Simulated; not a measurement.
# Relaxation around an O vacancy in Li₂TeO₃

An O vacancy in Li₂TeO₃, a crystal with space group C2/m: charge state +1, in a supercell of 107 atoms whose total spin moment was set to 1 μB. The atoms were relaxed with PBEsol.

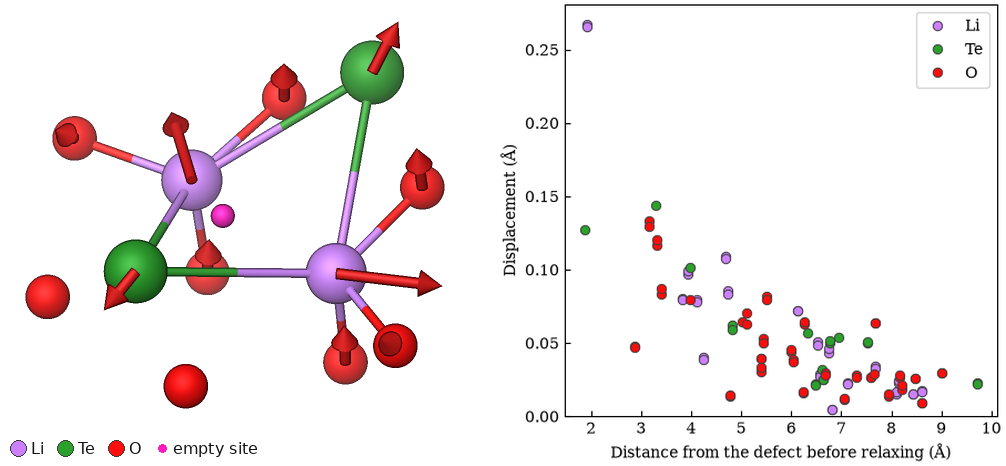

Left: the surroundings of the defect before relaxing, with arrows 6 times as long as the displacements. Right: how far each atom moves.

The nearest neighbours of the empty site are one Te and two Li. Their distance from it grows from 1.89 to 2.09 Å on average. The largest displacement is 0.27 Å; beyond 6.5 Å, half the shortest distance between a defect and its periodic image, no atom moves by more than 0.07 Å.

Measured cost: 4.9 min on 4 threads of Intel Xeon 6975P-C (Granite Rapids), shared host (relaxation of atoms, PBEsol, spin-polarised, Li36Te18O53, 107 atoms, charge +1, k-mesh 1×1×1, cutoff 420 eV).
